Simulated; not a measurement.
# BeSe: how pressure changes the gap

BeSe, cubic, space group F4̄3m (No. 216), with a = 5.081 Å. The cell was relaxed at a row of set volumes; bands by the unnamed code with LDA.

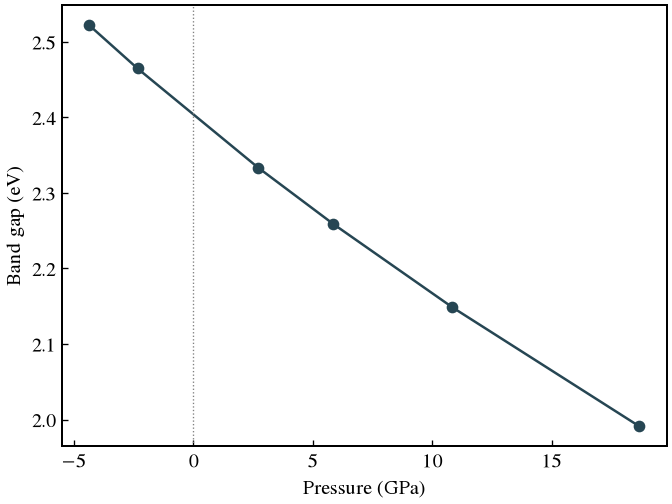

Near zero pressure the gap narrows by about 26 meV/GPa. At 18.7 GPa it has come to 1.99 eV. Negative pressure stands for a crystal that is stretched. The gap itself is probably too small, as LDA gaps mostly are. Spin–orbit coupling is left out.

Unless a measurement is named, the values are calculated.

Measured cost of this study's runs, whether or not they are used above (unnamed code, LDA, BeSe, 2 atoms, cutoff 420 eV), all on 4 threads of Arm Neoverse V2, shared host:

| run | k-mesh | dense mesh | runs | wall time |
| --- | --- | --- | --- | --- |
| SCF | 6×6×6 | – | 1 | 0.32 s |
| cell relaxation | 10×10×10 | – | 2 | 1.1 to 1.9 s each |
| SCF | 10×10×10 | – | 6 | 0.46 to 0.6 s each |
| SCF, dense-mesh levels and bands, from a saved state | 10×10×10 | 16×16×16 | 5 | 1.5 to 1.6 s each |
| SCF and states at listed k-points, from a saved state | 10×10×10 | – | 6 | 1.1 to 1.2 s each |
| SCF, dense-mesh levels and bands, from a saved state | 10×10×10 | 18×18×18 | 1 | 1.7 s |
